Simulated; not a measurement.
# Run report: GdCuSi, single-point calculation

- system: GdCuSi (6 atoms in the cell)
- method: DFT, PBEsol, plane waves, PAW, spin-polarised

The structure derives from a Materials Project entry. Figures and captions count atoms from 1; the log counts them from 0 in places.

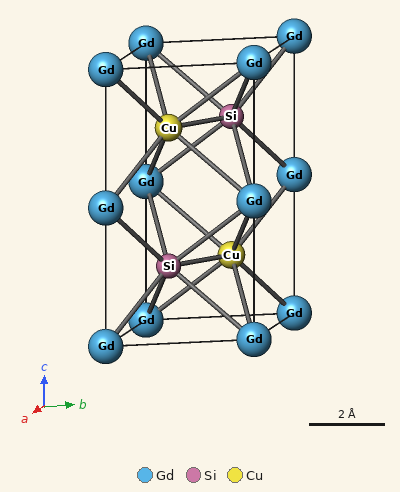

**Figure 1.** The structure as given in the input (ball-and-stick view of the cell of the calculation, seen slightly off an axis). An atom can appear more than once, as a periodic image.

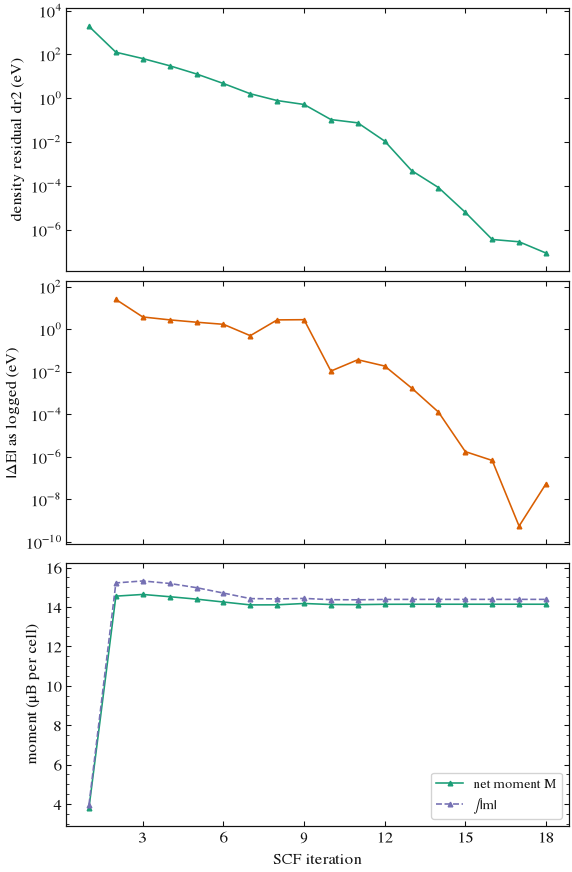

**Figure 2.** Convergence of the self-consistent field: density residual dr2, size of the energy change and magnetic moment against the SCF iteration. The residual falls at every step. The net moment goes from 3.8 to 14.1 μB per cell.

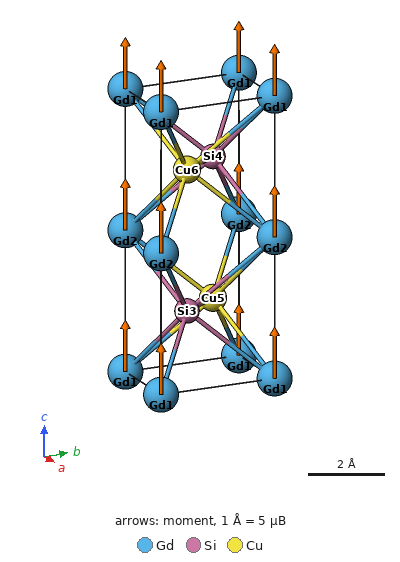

**Figure 3.** Magnetic moments of the sites as orange arrows (ball-and-stick view of the cell of the calculation, seen slightly off an axis; atoms are numbered from 1 in the order of the input); small moments hardly show. The run is collinear, so the axis drawn is arbitrary. Site moments: Gd1, Gd2 (6.97 μB). They are counted near the atoms and needn't add up to the moment of the cell.

The input and output of the run follow.

**The input**
```yaml
crystal:
  lattice:
    - [4.1112721066, -2.9e-09, 0.0]
    - [-2.0556360508, 3.5604660877, 0.0]
    - [0.0, 0.0, 7.5447493372]
  atoms:
    - { symbol: Gd, position: [0.0, 0.0, 0.0], spin: 7.68 }
    - { symbol: Gd, position: [0.0, 0.0, 0.5], spin: 7.68 }
    - { symbol: Si, position: [0.6666666667, 0.3333333333, 0.2499682886] }
    - { symbol: Si, position: [0.3333333333, 0.6666666667, 0.7500317114] }
    - { symbol: Cu, position: [0.3333333333, 0.6666666667, 0.2500954293] }
    - { symbol: Cu, position: [0.6666666667, 0.3333333333, 0.7499045707] }
basis:
  ecutwfc: 420
kpoints:
  mp_grid: { grid: [9, 9, 4] }
hamiltonian:
  xc: pbesol
scf:
  occupations: { method: gaussian, width: 0.05 }
  lower_state_search: "off"
output:
  forces: true
  eigenvalues: true
  stress: true
magnetization:
  spin_polarized: true
```

Command:
```bash
dft run input.yaml --threads 8 --pin off --max-ram 14336MiB --backend cpu --events-out ev --progress --plain --runs-dir out
```

**Log**
```
Engine: dft, aarch64-unknown-linux-gnu
Pseudopotentials: kind: paw
Pseudopotential: Gd, paw, valence charge 18, recommended cutoff 420 eV (normal), Gd.paw
Pseudopotential: Si, paw, valence charge 4, recommended cutoff 420 eV (normal), Si.paw
Pseudopotential: Cu, paw, valence charge 19, recommended cutoff 420 eV (normal), Cu.paw
Functional definition: PBEsol
  exchange = pbesol_x
  correlation = pbesol_c
Crystal: 6 atoms, lattice volume = 110.440 Å³
Basis set: ecut = 420 eV, 2161 PW (Γ), exchange–correlation on 60×60×108 points (8 copies of the dense FFT grid, shifted against one another)
Bands: 59, of which v1, the nominal top of the filled ones, is band 41 counted from 1 (40 counted from 0)
Symmetry: 12 space group operations
Space group: P-3m1 (ITA 164), of the structure as read, at distance tolerance 4.8e-5 Å
Magnetic group: BNS 164.85 (UNI 1315), of the structure as read, at distance tolerance 4.8e-5 Å
k-points: 43 of 324
Non-local potential: Gd, projectors of the file, l = 0: 3, l = 1: 2, l = 2: 2, l = 3: 3
Non-local potential: Si, projectors of the file, l = 0: 2, l = 1: 2, l = 2: 2
Non-local potential: Cu, projectors of the file, l = 0: 3, l = 1: 2, l = 2: 3, l = 3: 1
PAW form: soft (Blöchl's): semilocal exchange-correlation on the pseudo side does not see the compensation charge
PAW frozen core: Gd, regenerated for the run's functional, and the local potential with it (the file was generated under x = pbe(κ = 0.804, μ = 0.2195149727645171), c = pbe(β = 0.06672455060314922))
PAW frozen core: Si, regenerated for the run's functional, and the local potential with it (the file was generated under x = pbe(κ = 0.804, μ = 0.2195149727645171), c = pbe(β = 0.06672455060314922))
PAW frozen core: Cu, regenerated for the run's functional, and the local potential with it (the file was generated under x = pbe(κ = 0.804, μ = 0.2195149727645171), c = pbe(β = 0.06672455060314922))
PAW one-centre angular grid: Gd, 590 points (default); XC on 64 Gauss nodes
PAW one-centre angular grid: Si, 110 points (default); XC on 64 Gauss nodes
PAW one-centre angular grid: Cu, 590 points (default); XC on 64 Gauss nodes
Initial density: superposition of atomic densities (chi_scale 0.1, normalization cell, long waves kept (reshape's long-wave potential 0.00 eV rms))
Starting moments: Σ|m| = 15.36 μB on 2 of 6 sites
Initial wavefunctions: pseudopotential atomic-orbital guess
Functional: x = pbesol(κ = 0.804, μ = 0.12345679012345678), c = pbesol(β = 0.046)
SCF iter   1: F=—  HF=-32911.064368 eV  |F-HF|=—  |Δ(HF+E_count)|=         —  Δρ=7.78e-1 (↑5.89e-1 ↓7.78e-1)  dr2=1.91e3  dr2_m=3.86e1  M=3.812 μB ∫|m|=3.968 μB  β_m=0.03  ethr=3.10e-3  ⟨swp⟩=6.1  Hψ=18731  notcnv=0  defer=5
Mixer restart at iter 1: flushing history
preconditioner: auto → Kerker (q_TF=auto, 2.596 Å⁻¹)  [metal: Δε(μ)=0.008 eV  Ē_g=9.067 eV  σ=0.050 eV  W_gap=0.09  n_scr=36 (ndim 8)  ℏωp=27.8 eV  f_vac=0.000  D(μ)=11.62/eV (n_scr^D=148)]
spin=Collinear: Kerker preconditioning applied to the charge; magnetization (m = ρ↑ − ρ↓) channel mixes plain (no charge-response kernel on spin).
SCF iter   2: F=—  HF=-32885.981946 eV  |F-HF|=—  |Δ(HF+E_count)|=    2.51e1  Δρ=2.79e-1 (↑2.45e-1 ↓2.79e-1)  dr2=1.26e2  dr2_m=3.31e1  M=14.547 μB ∫|m|=15.218 μB  β_m=0.12  ethr=3.10e-3  ⟨swp⟩=3.7  Hψ=11409  notcnv=0  defer=672
Mixer restart at iter 2: flushing history
SCF iter   3: F=—  HF=-32882.222673 eV  |F-HF|=—  |Δ(HF+E_count)|=    3.76e0  Δρ=2.31e-1 (↑1.90e-1 ↓2.31e-1)  dr2=6.48e1  dr2_m=2.67e1  M=14.633 μB ∫|m|=15.318 μB  β_m=0.17  ethr=3.10e-3  ⟨swp⟩=2.6  Hψ=8010  notcnv=0  defer=486
Mixer restart at iter 3: flushing history
SCF iter   4: F=—  HF=-32879.472127 eV  |F-HF|=—  |Δ(HF+E_count)|=    2.75e0  Δρ=1.87e-1 (↑1.40e-1 ↓1.87e-1)  dr2=3.04e1  dr2_m=1.93e1  M=14.518 μB ∫|m|=15.191 μB  β_m=0.26  ethr=3.10e-3  ⟨swp⟩=2.4  Hψ=7653  notcnv=0  defer=484
Mixer restart at iter 4: flushing history
SCF iter   5: F=—  HF=-32877.339180 eV  |F-HF|=—  |Δ(HF+E_count)|=    2.13e0  Δρ=1.41e-1 (↑9.44e-2 ↓1.41e-1)  dr2=1.28e1  dr2_m=1.14e1  M=14.395 μB ∫|m|=14.976 μB  β_m=0.44  ethr=3.10e-3  ⟨swp⟩=2.1  Hψ=8079  notcnv=0  defer=501
Mixer restart at iter 5: flushing history
SCF iter   6: F=—  HF=-32875.643146 eV  |F-HF|=—  |Δ(HF+E_count)|=    1.70e0  Δρ=8.80e-2 (↑5.02e-2 ↓8.80e-2)  dr2=4.70e0  dr2_m=4.12e0  M=14.249 μB ∫|m|=14.703 μB  β_m=0.85  ethr=3.10e-3  ⟨swp⟩=2.3  Hψ=8142  notcnv=0  defer=502
Mixer restart at iter 6: flushing history
SCF iter   7: F=—  HF=-32875.146018 eV  |F-HF|=—  |Δ(HF+E_count)|=   4.97e-1  Δρ=2.78e-2 (↑1.43e-2 ↓2.78e-2)  dr2=1.60e0  dr2_m=1.73e-1  M=14.102 μB ∫|m|=14.423 μB  β_m=0.30  ethr=3.10e-3  ⟨swp⟩=2.1  Hψ=8992  notcnv=0  defer=519
Mixer restart at iter 7: flushing history
spin-set hold released at iteration 7 (site moments contracting): the magnetisation degrees of freedom join the quasi-Newton model from the next iteration; the mixer history was flushed
SCF iter   8: F=—  HF=-32877.890906 eV  |F-HF|=—  |Δ(HF+E_count)|=    2.74e0  Δρ=1.94e-2 (↑1.05e-2 ↓1.94e-2)  dr2=7.82e-1  dr2_m=9.26e-2  M=14.106 μB ∫|m|=14.405 μB  β_m=0.65  ethr=1.95e-3  ⟨swp⟩=2.0  Hψ=7140  notcnv=0  defer=529
SCF iter   9: F=—  HF=-32880.695382 eV  |F-HF|=—  |Δ(HF+E_count)|=    2.80e0  Δρ=1.28e-2 (↑1.28e-2 ↓1.23e-2)  dr2=5.18e-1  dr2_m=1.04e-3  M=14.174 μB ∫|m|=14.432 μB  β_m=0.74  ethr=9.53e-4  ⟨swp⟩=3.0  Hψ=10033  notcnv=0  defer=519
SCF iter  10: F=—  HF=-32880.684573 eV  |F-HF|=—  |Δ(HF+E_count)|=   1.08e-2  Δρ=7.06e-3 (↑5.82e-3 ↓7.06e-3)  dr2=1.06e-1  dr2_m=1.04e-3  M=14.122 μB ∫|m|=14.367 μB  β_m=0.67  ethr=6.31e-4  ⟨swp⟩=3.2  Hψ=9233  notcnv=0  defer=517
SCF iter  11: F=—  HF=-32880.647899 eV  |F-HF|=—  |Δ(HF+E_count)|=   3.67e-2  Δρ=5.24e-3 (↑5.24e-3 ↓5.11e-3)  dr2=7.50e-2  dr2_m=1.74e-4  M=14.115 μB ∫|m|=14.361 μB  β_m=0.52  ethr=1.29e-4  ⟨swp⟩=2.1  Hψ=9688  notcnv=0  defer=527
SCF iter  12: F=—  HF=-32880.629265 eV  |F-HF|=—  |Δ(HF+E_count)|=   1.86e-2  Δρ=1.97e-3 (↑1.97e-3 ↓1.77e-3)  dr2=1.10e-2  dr2_m=1.35e-5  M=14.133 μB ∫|m|=14.380 μB  β_m=0.65  ethr=9.15e-5  ⟨swp⟩=2.5  Hψ=8121  notcnv=0  defer=526
SCF iter  13: F=—  HF=-32880.627535 eV  |F-HF|=—  |Δ(HF+E_count)|=   1.73e-3  Δρ=4.83e-4 (↑3.64e-4 ↓4.83e-4)  dr2=4.97e-4  dr2_m=1.74e-5  M=14.135 μB ∫|m|=14.382 μB  β_m=0.82  ethr=1.34e-5  ⟨swp⟩=2.0  Hψ=6930  notcnv=0  defer=526
SCF iter  14: F=—  HF=-32880.627663 eV  |F-HF|=—  |Δ(HF+E_count)|=   1.28e-4  Δρ=1.62e-4 (↑1.62e-4 ↓1.49e-4)  dr2=8.35e-5  dr2_m=6.39e-7  M=14.136 μB ∫|m|=14.383 μB  β_m=0.89  ethr=6.07e-7  ⟨swp⟩=2.1  Hψ=8135  notcnv=0  defer=526
SCF iter  15: F=—  HF=-32880.627664 eV  |F-HF|=—  |Δ(HF+E_count)|=   1.77e-6  Δρ=4.39e-5 (↑4.17e-5 ↓4.39e-5)  dr2=6.14e-6  dr2_m=6.91e-9  M=14.136 μB ∫|m|=14.383 μB  β_m=0.95  ethr=1.02e-7  ⟨swp⟩=1.9  Hψ=5555  notcnv=0  defer=526
SCF iter  16: F=—  HF=-32880.627664 eV  |F-HF|=—  |Δ(HF+E_count)|=   6.79e-7  Δρ=9.36e-6 (↑8.83e-6 ↓9.36e-6)  dr2=3.54e-7  dr2_m=1.15e-8  M=14.136 μB ∫|m|=14.383 μB  β_m=0.97  ethr=7.49e-9  ⟨swp⟩=2.3  Hψ=6869  notcnv=0  defer=526
SCF iter  17: F=—  HF=-32880.627664 eV  |F-HF|=—  |Δ(HF+E_count)|=  5.60e-10  Δρ=8.73e-6 (↑5.91e-6 ↓8.73e-6)  dr2=2.78e-7  dr2_m=3.46e-9  M=14.136 μB ∫|m|=14.383 μB  β_m=0.79  ethr=1.22e-10  ⟨swp⟩=12.7  Hψ=25171  notcnv=0
SCF iter  18: F=-32880.627664 eV  HF=-32880.627664 eV  |F-HF|=1.15e-7  |Δ(HF+E_count)|=   5.43e-8  Δρ=5.01e-6 (↑3.39e-6 ↓5.01e-6)  dr2=8.49e-8  dr2_m=1.13e-9  M=14.136 μB ∫|m|=14.383 μB  ethr=1.22e-10  ⟨swp⟩=3.4  Hψ=18652  notcnv=0
SCF 1 converged in 18 iterations: F = -32880.627664 eV  dr2 = 8.49e-8
  greatest PAW one-centre occupation: 1.000 electrons in one spin orbital (limit 2), on the Cu atom at site 5 (counted from 0), in its partial waves of l = 0
SCF converged after 18 iterations
Magnetization: 14.1359 μB (48.0680 up, 33.9320 down)
Absolute magnetization: 14.3876 μB (∫|ρ↑−ρ↓|, with the PAW one-centre terms)
Spin contamination: 0.0721 ħ² per cell (⟨S²⟩ above its minimum at these occupations)
Per-site moments (μB) at R_I (Å): [(6.972606184382142, 1.2505613770165733), (6.972680515975004, 1.2504380253674006), (-0.036747568108767746, 0.9791282536633885), (-0.03674756810876765, 0.9791282536633885), (0.007526100177371399, 0.9791282536633885), (0.007526100177371679, 0.9791282536633885)]
Free energy (F): -32880.627664 eV
Harris-Foulkes:  -32880.627664 eV  (|F-HF|=1.15e-7)
Internal energy: -32880.625721 eV  (E = F + TS)
E sigma→0 (E₀):  -32880.626692 eV
Entropy (-TS):   -0.001943 eV (-0.324 meV/atom)
Fermi energy:    13.289812 eV
--- Per-component energies (eV) ---
  E_band       = -812.802596
  E_kinetic    = 1493.178896
  E_local      = -14371.008191  (includes V_loc(G=0)·N_el)
  E_nonlocal   = 1409.564649
  E_hartree    = 6297.044321
  E_xc         = -755.273455
  E_vxc        = -835.243709  (∫ρ·V_xc dr)
  E_paw        = -16937.601733  (= ΣΔE_a)
  E_vpaw       = -1103.370531  (= ΣTr[D̂ρ^β])
  E_aug_tail   = 0.000493  (compensation charges beyond the density's cutoff)
  E_ewald      = -10018.328568
  E_core_change = 1.797867  (= ΣΔE_core)
  E_smearing   = -0.001943  (= −TS)
  E_closure    = -0.000000  (closes the sum)
  Σ components = -32880.627664   (vs F -32880.627664, Δ=0.00e0)
--- Forces (eV/Å), atoms counted from 1 ---
  atom   1  Gd     0.00000000     0.00000000     0.00000000
  atom   2  Gd    -0.00000000     0.00000000     0.00000000
  atom   3  Si    -0.00000000     0.00000000     0.00157918
  atom   4  Si     0.00000000    -0.00000000    -0.00157918
  atom   5  Cu     0.00000000    -0.00000000    -0.00222325
  atom   6  Cu    -0.00000000     0.00000000     0.00222325
  max |Σ_I F_I| component: 7.40e-17 eV/Å
--- Stress (GPa, compression-positive) ---
       -0.019367      -0.000000      -0.000000
       -0.000000      -0.019367       0.000000
       -0.000000       0.000000      -0.015803
  P = ⅓ Tr σ = -0.0182 GPa (-0.182 kbar)
--- Band table (eV; the first three rows and the last of 86) ---
  k-point 0 ↑: bands = ["-99.5123", "-99.5123", "-57.0614", "-57.0614", "-57.0614", "-57.0614", "-56.9505", "-56.9505", "-31.3334", "-31.3204", "-9.0160", "-8.7127", "-8.7127", "-8.7004", "-8.6815", "-8.6815", "3.7040", "5.2973", "8.7794", "8.8994", "8.8994", "9.0041", "9.0041", "9.0384", "9.0749", "9.0749", "9.0820", "9.0995", "9.0995", "9.1109", "9.1175", "9.1660", "9.1660", "9.1694", "9.1703", "9.5772", "9.5772", "9.6182", "9.8072", "9.8072", "10.1961", "10.1961", "10.4078", "12.6231", "12.6231", "13.3342", "14.0764", "14.2765", "14.2765", "14.9674", "14.9674", "15.1038", "15.1038", "16.0267", "17.0061", "17.0061", "17.2580", "18.1263", "18.2211"]
  k-point 1 ↑: bands = ["-99.5123", "-99.5123", "-57.0614", "-57.0614", "-57.0614", "-57.0614", "-56.9505", "-56.9505", "-31.3315", "-31.3223", "-8.9714", "-8.7483", "-8.7081", "-8.7081", "-8.6860", "-8.6860", "3.8847", "4.9775", "8.9053", "8.9053", "8.9418", "8.9643", "8.9643", "9.0555", "9.0674", "9.0898", "9.0898", "9.0983", "9.0983", "9.1052", "9.1695", "9.1702", "9.2382", "9.2382", "9.2436", "9.5211", "9.5211", "9.6069", "9.8564", "9.8564", "10.1255", "10.1255", "10.6391", "12.6805", "12.8182", "12.8182", "14.0704", "14.0704", "14.3532", "14.4692", "14.4692", "15.8454", "15.9786", "15.9786", "16.3192", "16.3192", "17.5505", "17.5870", "18.9238"]
  k-point 2 ↑: bands = ["-99.5123", "-99.5123", "-57.0614", "-57.0614", "-57.0614", "-57.0614", "-56.9505", "-56.9505", "-31.3270", "-31.3268", "-8.8617", "-8.8615", "-8.6971", "-8.6971", "-8.6971", "-8.6971", "4.3709", "4.3711", "8.9252", "8.9252", "8.9252", "8.9252", "9.0267", "9.0271", "9.0801", "9.0803", "9.0954", "9.0954", "9.0957", "9.0957", "9.1697", "9.1700", "9.3864", "9.3864", "9.3866", "9.3866", "9.5174", "9.5179", "9.9799", "9.9799", "9.9804", "9.9804", "11.4898", "11.4919", "13.3292", "13.3292", "13.3293", "13.3293", "15.0627", "15.0627", "15.0633", "15.0633", "15.0995", "15.0996", "17.3953", "17.3965", "17.5979", "17.5979", "17.5982"]
  k-point 42 ↓: bands = ["-99.4981", "-99.4981", "-57.0484", "-57.0484", "-57.0483", "-57.0483", "-56.9362", "-56.9362", "-28.2655", "-28.2653", "-6.6329", "-6.6329", "-6.6323", "-6.6323", "-6.6040", "-6.6038", "5.9816", "5.9816", "8.6899", "8.6899", "9.6826", "9.6826", "9.7110", "9.7110", "9.8855", "9.8864", "10.1564", "10.1564", "10.3365", "10.3365", "10.6741", "10.6759", "12.7744", "12.7744", "13.6882", "13.6882", "14.2144", "14.2144", "14.2284", "14.2284", "14.2653", "14.2653", "14.2825", "14.2826", "14.3363", "14.3365", "14.3932", "14.3932", "14.4857", "14.4857", "17.2384", "17.2388", "18.1982", "18.1982", "18.3826", "18.3826", "20.0381", "20.0393", "20.2197"]
```

**Key numbers**

- outcome: converged
- space group (tolerance 0.01 Å): P6₃/mmc (194)
- electrons treated: 82
- free energy: −32880.6277 eV
- Fermi energy: 13.290 eV
- gap on the k-point mesh: none (metallic)
- net moment of the cell: 14.14 μB
- integrated absolute moment: 14.39 μB
- pressure: −0.02 GPa
- largest force (length of the vector): 0.002 eV/Å
- hardware: 8 threads of Arm Neoverse V2, 24 GiB of memory available, shared host
- wall time: 7.4 s (CPU time 54 s)
- peak memory: 0.84 GiB
